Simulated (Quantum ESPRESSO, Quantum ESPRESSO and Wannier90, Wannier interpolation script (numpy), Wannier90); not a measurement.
# HfCo: Hall response under strain

Aim: follow the Hall conductivities of HfCo as the cell is strained.

Method: PBE, plane waves, spinors with spin–orbit coupling; Wannier interpolation, in Quantum ESPRESSO and Wannier90.

## 1. The starting structure

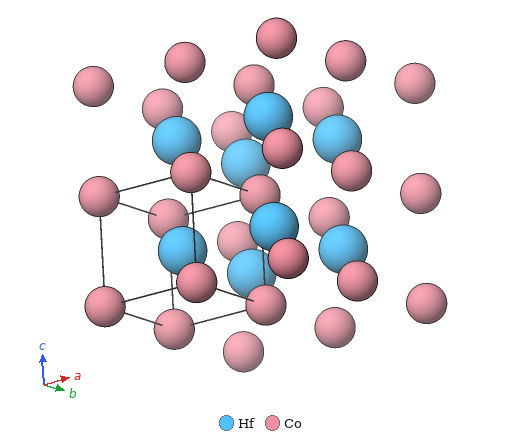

Start, viewed from a free direction; hafnium blue, cobalt pink. 2×2×2 cells are drawn. Some periodic images of atoms are drawn too.

The cell is taken from the Crystallography Open Database. 

## 2. The state with spin–orbit coupling, Quantum ESPRESSO

Anomalous and spin Hall currents need spin–orbit coupling here, so the states are spinors from the start. The run fixes the density and the energy scale for the windows of the Wannier step. With the coupling on, the direction of the moments lowers the symmetry and decides which components may be finite.

Starting order: parallel moments, majority spin along (0.00, 0.00, 1.00).

scf.in

```
&control
  calculation = 'scf', prefix = 'w', outdir = './tmp', pseudo_dir = './pseudo'
/
&system
  ibrav = 0, nat = 2, ntyp = 2
  ecutwfc = 82
  occupations = 'smearing', smearing = 'fd', degauss = 0.003675
  nbnd = 55
  noncolin = .true., lspinorb = .true.
  starting_magnetization(2) = 0.176, angle1(2) = 0.0000, angle2(2) = 0.0000
/
&electrons
  conv_thr = 1e-09, mixing_beta = 0.4, mixing_mode = 'plain', electron_maxstep = 100
/
CELL_PARAMETERS angstrom
 3.16400000 0.00000000 0.00000000
 0.00000000 3.16400000 0.00000000
 0.00000000 0.00000000 3.16400000
ATOMIC_SPECIES
 Hf 1.0 Hf.upf
 Co 1.0 Co.upf
ATOMIC_POSITIONS crystal
 Hf 0.50000000 0.50000000 0.50000000
 Co 0.00000000 0.00000000 0.00000000
K_POINTS automatic
 7 7 7 0 0 0
```

On the command line:

```
> OMP_NUM_THREADS=1 mpirun -n 4 pw.x -nk 4 -in scf.in > scf.out
```

Output:

```text
[excerpt: banner, timings and solver notes left out]
Program PWSCF v.7.5 starts
     bravais-lattice index     =            0
     lattice parameter (alat)  =       5.9791  a.u.
     unit-cell volume          =     213.7500 (a.u.)^3
     number of atoms/cell      =            2
     number of atomic types    =            2
     number of electrons       =        29.00
     number of Kohn-Sham states=           55
[...]
Called by *egterg:
     Called by h_psi:
                                        0.00s GPU  (     523 calls)
     General routines
     Parallel routines
=------------------------------------------------------------------------------=
   JOB DONE.
=------------------------------------------------------------------------------=
=------------------------------------------------------------------------------=
   JOB DONE.
=------------------------------------------------------------------------------=
[key lines of the parts left out:]
total magnetization       =    -0.00     0.00     0.79 Bohr mag/cell
!    total energy              =    -419.16157235 Ry
the Fermi energy is    17.1427 ev
convergence has been achieved in  14 iterations
```

Wall time 56 s (4 MPI ranks of Arm Neoverse V2, shared host).

Numbers from this step:

```
Fermi energy           : 17.14 eV
magnetization          : 0, 0, 0.79 μB
absolute magnetization : 1.06 μB
```

The run ends ferromagnetic, in the typed pattern.

## 3. States on the Wannier mesh

This interface needs every point of a uniform mesh, without symmetry, and many empty states for the outer window.

nscf.in

```
&control
  calculation = 'nscf', prefix = 'w', outdir = './tmp', pseudo_dir = './pseudo', verbosity = 'low'
/
&system
  ibrav = 0, nat = 2, ntyp = 2
  ecutwfc = 82
  occupations = 'smearing', smearing = 'fd', degauss = 0.003675
  nbnd = 90
  noncolin = .true., lspinorb = .true.
  starting_magnetization(2) = 0.176, angle1(2) = 0.0000, angle2(2) = 0.0000
  nosym = .true., noinv = .true.
/
&electrons
  conv_thr = 1e-09, mixing_beta = 0.4, mixing_mode = 'plain', electron_maxstep = 100, diago_full_acc = .true.
/
CELL_PARAMETERS angstrom
 3.16400000 0.00000000 0.00000000
 0.00000000 3.16400000 0.00000000
 0.00000000 0.00000000 3.16400000
ATOMIC_SPECIES
 Hf 1.0 Hf.upf
 Co 1.0 Co.upf
ATOMIC_POSITIONS crystal
 Hf 0.50000000 0.50000000 0.50000000
 Co 0.00000000 0.00000000 0.00000000
K_POINTS crystal
64
 0.0000000000 0.0000000000 0.0000000000 0.01562500
 0.0000000000 0.0000000000 0.2500000000 0.01562500
 0.0000000000 0.0000000000 0.5000000000 0.01562500
 ... (the rest of the uniform mesh)
```

On the command line:

```
> OMP_NUM_THREADS=1 mpirun -n 4 pw.x -nk 4 -in nscf.in > nscf.out
```

Output:

```text
[excerpt: banner, timings and solver notes left out]
[banner, memory and clock lines left out]
     bravais-lattice index     =            0
     lattice parameter (alat)  =       5.9791  a.u.
     unit-cell volume          =     213.7500 (a.u.)^3
     number of atoms/cell      =            2
     number of atomic types    =            2
     number of electrons       =        29.00
     number of Kohn-Sham states=           90
     kinetic-energy cutoff     =      82.0000  Ry
     charge density cutoff     =     328.0000  Ry
[...]
39.0849  39.1436  44.0073  44.0372  44.1036  44.1345  44.8183  44.8880
    46.2163  46.2511  46.5307  46.5644  46.9814  47.0029  48.6928  48.7344
    52.5482  52.5567  52.5856  52.5942  56.1580  56.2065  56.3242  56.3743
    58.6541  58.7417  59.1122  59.1206  59.2746  59.2874  61.0439  61.0834
    62.0417  62.0671
     the Fermi energy is    17.1411 ev
     (compare with:    17.1427 eV, computed in scf)
     XML data file, pseudopotentials, collected wavefunctions
                                        0.00s GPU  (     625 calls)
                                        0.00s GPU  (     625 calls)
```

Elapsed: 1.7 min, on 4 MPI ranks; 6.7 min of CPU time.

## 4. Overlaps, projections and spin matrices

Overlaps between neighbouring points give spreads and the position operator; the spin matrices serve the spin current.

pw2wan.in

```
&inputpp
  outdir = './tmp', prefix = 'w', seedname = 'w'
  write_mmn = .true., write_amn = .true., write_spn = .true., spn_formatted = .true.
/
```

On the command line:

```
> OMP_NUM_THREADS=1 mpirun -n 4 pw2wannier90.x -in pw2wan.in > pw2wannier90.out
```

Output:

```text
[excerpt: banner, timings and solver notes left out]
[banner, memory and clock lines left out]
     Reading nscf_save data
     ./tmp/w.save/
     IMPORTANT: XC functional enforced from input :
     Exchange-correlation= PBE
                           (   1   4   3   4   0   0   0)
     Any further DFT definition will be discarded
     Please, verify this is what you really want
     Reading collected, re-writing distributed wavefunctions
      Spin CASE ( non-collinear )
  Wannier mode is: standalone
  -----------------
  *** Reading nnkp
  -----------------
[...]
0.500000    0.500000    0.500000  1  1  1    1.000000
[... cut ...]
  *** Compute  A projections
  Number of local k points =       64
  AMN calculated
  ---------------
  *** Compute  M
  ---------------
  Number of local k points =       64
  MMN calculated
  ------------------
  *** Compute  Spin
  ------------------
  Number of local k points =       64
  SPIN calculated
  *** Orbital terms are not computed
  *** SHC terms are not computed
  ----------------
  *** Write bands
  ----------------
  *** Plot info is not printed
  *** Parity info is not printed
  ------------
  *** Stop pp
  ------------
     Internal routines:
     Internal routines:
```

Elapsed: 21 s, on 4 MPI ranks; 84 s of CPU time.

## 5. Wannier90

The subspace is chosen for smoothness across the zone with the frozen states kept; with no localisation steps the functions are the projections of the trial orbitals on that subspace.

w.win

```
num_wann = 36
num_bands = 74
exclude_bands = 1-16
dis_win_max = 58.45
dis_froz_max = 20.14
dis_num_iter = 100
dis_conv_tol = 1e-7
dis_mix_ratio = 0.8
num_iter = 0
conv_tol = 1e-6
conv_window = 4
num_print_cycles = 50
guiding_centres = true
spinors = true
spn_formatted = true
write_u_matrices = true
begin projections
f=0.500000,0.500000,0.500000:s;p;d
f=0.000000,0.000000,0.000000:s;p;d
end projections
begin unit_cell_cart
ang
 3.16400000 0.00000000 0.00000000
 0.00000000 3.16400000 0.00000000
 0.00000000 0.00000000 3.16400000
end unit_cell_cart
begin atoms_frac
Hf 0.50000000 0.50000000 0.50000000
Co 0.00000000 0.00000000 0.00000000
end atoms_frac
mp_grid = 4 4 4
begin kpoints
 0.0000000000 0.0000000000 0.0000000000
 0.0000000000 0.0000000000 0.2500000000
 0.0000000000 0.0000000000 0.5000000000
 ... (the rest of the uniform mesh)
end kpoints
```

On the command line:

```
> OMP_NUM_THREADS=1 mpirun -n 4 wannier90.x w > wannier90.out
```

Output:

```text
[excerpt: banners, tables of k-points and intermediate centres left out]
                                    SYSTEM
                                    ------
                              Lattice Vectors (Ang)
                    a_1     3.164000   0.000000   0.000000
                    a_2     0.000000   3.164000   0.000000
                    a_3     0.000000   0.000000   3.164000
                   Unit Cell Volume:      31.67447  (Ang^3)
                        Reciprocal-Space Vectors (Ang^-1)
                    b_1     1.985836   0.000000   0.000000
[...]
 All done: wannier90 exiting
```

Read from the output:

```
gauge-invariant spread : 28.52 Å²
diagonal spread        : 7.07e-4 Å²
off-diagonal spread    : 21.73 Å²
total spread           : 50.25 Å²
```

## 6. Interpolation on dense meshes

The Berry curvature peaks sharply where spin–orbit coupling splits states near the Fermi energy, so the sum is repeated on finer meshes, and a temperature smooths the occupation step.

A script takes Wannier90's subspace and gauge as they are, with no iterations of its own, and reads the exact spin matrices. Pairs of states closer than 0.02 eV are damped in the spin and orbital sums (the key broadening serves the optics alone). Meshes are rounded to multiples of the Wannier mesh, and the results are averaged over the point group, which imposes its zeros and equalities. The key l_leaves_out drops the listed p shells from the orbital operator. Vectors are given as (σ_yz, σ_zx, σ_xy). The axis is that of the majority spin, which the programs print as a positive magnetization (up less down electrons); the magnetic moment of electrons points against their spin, so papers that count along it give the other sign.

berry.in

```
seed = w
model = wannier90
reduce_mesh = true
fermi_energy = 17.14271
temperature = 200
threads = 4
electrons = 13
moments = 0.000 -0.000 -0.050  0.000 0.000 0.920
meshes = 32 32 32  68 68 68  100 100 100
outer_window = 8.66 58.45
frozen_window = 8.66 20.14
l_leaves_out = 2 5  # p shells of the metals
broadening = 0.05
plane = -0.0 -0.5 -0.5  0 1 0  0 0 1
plane_points = 61
node_window = 0.2
node_mesh = 14
```

On the command line:

```
> python berry.py berry.in
```

Output:

```text
Wannier interpolation of Berry-phase quantities

 bands 74, functions 36, k-points 64 (4 4 4), neighbours 6
 states in the outer window: 64 to 72; frozen: 16 to 22
 subspace: Omega_I = 28.5190 A^2 [...]; least singular value of the projections 5.21e-02; [...]; share on the trial orbitals 0.9605
 total spread 50.2497 A^2
   n      centre (A)                     spread (A^2)
   1    1.5820    1.5820    1.5820     2.2981
   2    1.5820    1.5820    1.5820     2.2953
   3    1.5820    1.5820    1.5820     2.4009
   4    1.5820    1.5820    1.5820     2.3931
   5    1.5820    1.5820    1.5820     2.4010
   6    1.5820    1.5820    1.5820     2.3931
[...]
sums are averaged over 16 operations of the point group (8 with time reversal)
 Fermi level of the model for 13 electrons at 200 K: 17.0972 eV (-46 meV from the typed one)
 model ready after 10 s

 anomalous Hall conductivity at the Fermi level (S/cm)
   mesh            T = 0: yz          zx          xy    |  T: yz          zx          xy       seconds   points summed
   32   32   32          0.0         0.0        54.8  |         0.0         0.0       148.0      19.0     32768
   68   68   68          0.0         0.0       229.1  |         0.0         0.0       352.3      15.0     25920
  100  100  100          0.0         0.0       295.2  |         0.0         0.0       242.9      43.3     75712
 mesh 32 32 32: spin Hall z:xy x:yz y:zx     413.2     527.7     433.8; orbital    2713.8    2766.1    2775.2; Nernst   0.000   0.000  -1.112
 mesh 68 68 68: spin Hall z:xy x:yz y:zx     448.0     531.4     423.0; orbital    2727.9    2776.8    2771.4; Nernst   0.000   0.000  -3.616
 mesh 100 100 100: spin Hall z:xy x:yz y:zx     434.3     510.0     411.6; orbital    2730.8    2780.4    2767.0; Nernst   0.000   0.000  -2.260
 largest part removed by the averaging on the shifted mesh 32 32 32 (noise of model and mesh): ahc 15, shc 53, ohc 53

 at the Fermi level, T = 200 K: states below 13.000, density of states 1.600 /eV a cell
 anomalous Nernst conductivity yz zx xy (A/(m K)):     0.000     0.000    -2.260
 plasma energies xx yy zz (eV):    4.618    4.618    4.674
 spin moment of the model (muB):    0.000    0.000    0.845
 orbital moment about the atoms (muB):   0.0000   0.0000   0.0687
 spin Hall conductivity ((hbar/e) S/cm); rows current, columns field
   x         0.0        0.0        0.0
             0.0        0.0      510.0
             0.0     -411.6        0.0
   y         0.0        0.0     -510.0
             0.0        0.0        0.0
           411.6        0.0        0.0
   z         0.0      434.3        0.0
          -434.3        0.0        0.0
             0.0        0.0        0.0
 orbital (atom-centred) Hall conductivity ((hbar/e) S/cm); rows current, columns field
   x         0.0        0.0        0.0
             0.0        0.0     2780.4
             0.0    -2767.0        0.0
   y         0.0        0.0    -2780.4
             0.0        0.0        0.0
          2767.0        0.0        0.0
   z         0.0     2730.8        0.0
         -2730.8        0.0        0.0
             0.0        0.0        0.0
[...]
curvature map on 61 x 61 points: largest |Omega| x y z (A^2)        0.0       31.9       17.9

 touching points of neighbouring bands within 0.2 eV: 40 found (6 s; the search isn't exhaustive)
    k (fractional)              lower band  E-EF (eV)  Chern number
  -0.4908  -0.4908   0.5000       15      -0.079 line or unresolved
   0.4908   0.4908  -0.5000       15      -0.079 line or unresolved
   0.3104   0.2973   0.3105       13       0.056 line or unresolved
  -0.1342   0.0389  -0.5000       14      -0.007 line or unresolved
   0.0389  -0.1342   0.5000       14      -0.007 line or unresolved
   0.0000   0.5000  -0.1358       14      -0.039 line or unresolved
   0.5000   0.0000  -0.1358       14      -0.039 line or unresolved
  -0.1512  -0.4532   0.0000       14       0.093 line or unresolved
  -0.4532  -0.1512   0.0000       14       0.093 line or unresolved
   0.0000   0.0704  -0.3550       13      -0.129 line or unresolved
   0.0704   0.0000  -0.3550       13      -0.129 line or unresolved
  -0.5000   0.0000   0.1358       14      -0.039 line or unresolved
   0.0000  -0.5000   0.1358       14      -0.039 line or unresolved
   0.1350   0.0242  -0.5000       14      -0.028 line or unresolved
   0.0242   0.1350  -0.5000       14      -0.028 line or unresolved
  -0.3572   0.0000   0.0675       13      -0.145 line or unresolved
   0.0000  -0.3572   0.0675       13      -0.145 line or unresolved
   0.2670   0.2429   0.5000       14       0.073 line or unresolved
   0.2429   0.2670   0.5000       14       0.073 line or unresolved
   0.1101   0.1060   0.5000       14       0.104 line or unresolved
   0.1743   0.5000   0.3660       14       0.053 line or unresolved
   0.5000   0.1743   0.3660       14       0.053 line or unresolved
  -0.4863  -0.4064   0.0000       12      -0.065 line or unresolved
  -0.4064  -0.4863   0.0000       12      -0.065 line or unresolved
  -0.4908   0.4908   0.5000       15      -0.079 line or unresolved
   0.4908  -0.4908   0.5000       15      -0.079 line or unresolved
  -0.3799   0.5000   0.1662       14       0.051 line or unresolved
   0.5000  -0.3799   0.1662       14       0.051 line or unresolved
  -0.4987  -0.0700  -0.5000       12       0.008 line or unresolved
  -0.0700  -0.4987   0.5000       12       0.008 line or unresolved
   0.0000  -0.3572  -0.0675       13      -0.145 line or unresolved
  -0.3572   0.0000  -0.0675       13      -0.145 line or unresolved
   0.1542  -0.4964   0.5000       14      -0.036 line or unresolved
  -0.4964   0.1542   0.5000       14      -0.036 line or unresolved
   0.4975   0.0686   0.5000       12       0.016 line or unresolved
   0.0686   0.4975   0.5000       12       0.016 line or unresolved
   0.2347  -0.2765  -0.5000       14       0.072 line or unresolved
  -0.2765   0.2347  -0.5000       14       0.072 line or unresolved
   0.5000   0.1743  -0.3660       14       0.053 line or unresolved
   0.1743   0.5000  -0.3660       14       0.053 line or unresolved

 done after 97 s
```

Run time: 97 s. Hardware: 4 threads; peak memory 0.36 GiB.

The model could not be held against a path, so its sums are not taken as properties.

This step gave:

- least singular value of the projections: 0.05206

## 7. Self-consistent run, Quantum ESPRESSO

The cell is changed (axial strain -0.040, counted from the unstrained cell), and the chain is run anew.

Starting order: parallel moments, majority spin along (0.00, 0.00, 1.00).

The cell differs from the one that the last finished run ended in (a 3.164 → 3.229 Å, b 3.164 → 3.229 Å, c 3.164 → 3.037 Å).

scf.in, as its differences from that of step 2:

```diff
@@ -15,5 +15,5 @@
 CELL_PARAMETERS angstrom
- 3.16400000 0.00000000 0.00000000
- 0.00000000 3.16400000 0.00000000
- 0.00000000 0.00000000 3.16400000
+ 3.22924398 0.00000000 0.00000000
+ 0.00000000 3.22924398 0.00000000
+ 0.00000000 0.00000000 3.03744000
 ATOMIC_SPECIES
```

On the command line:

```
> OMP_NUM_THREADS=1 mpirun -n 4 pw.x -nk 4 -in scf.in > scf.out
```

Output:

```text
[excerpt: banner, timings and solver notes left out]
[banner, memory and clock lines left out]
     bravais-lattice index     =            0
     lattice parameter (alat)  =       6.1024  a.u.
     unit-cell volume          =     213.7500 (a.u.)^3
     number of atoms/cell      =            2
     number of atomic types    =            2
     number of electrons       =        29.00
[...]
xc contribution           =     -84.67379653 Ry
     ewald contribution        =    -260.15872188 Ry
     total magnetization       =     0.00     0.00     0.75 Bohr mag/cell
     absolute magnetization    =     1.04 Bohr mag/cell
     convergence has been achieved in  14 iterations
     XML data file, charge density, pseudopotentials, collected wavefunctions
                                        0.00s GPU  (     548 calls)
                                        0.00s GPU  (     548 calls)
[key lines of the parts left out:]
!    total energy              =    -419.15900229 Ry
the Fermi energy is    17.0745 ev
```

Elapsed: 56 s, on 4 MPI ranks.

This step gave:

```
Fermi energy           : 17.07 eV
magnetization          : 0, 0, 0.75 μB
absolute magnetization : 1.04 μB
```

The run ends ferromagnetic, in the typed pattern.

(Part 1 of 2 ends here.)

[Logs and program files are shortened in this print: banners, set-up blocks, solver, clock and traceback lines can be left out without a mark of their own.]

[Logs are printed without paths, hosts, clocks, repeated set-up lines and the standing remarks that a program may print on its own settings, such as how far it seeks lower states.]

[Hosts, paths, dates, database ids (printed as entryN), source tags and the programs' standing remarks are cut or masked in the printed files.]

[Where a cell is said to come from a database of computed structures, the database is the Materials Project.]

[Lattice constants of own cells that a recipe calls measured were typed without a cited source.]
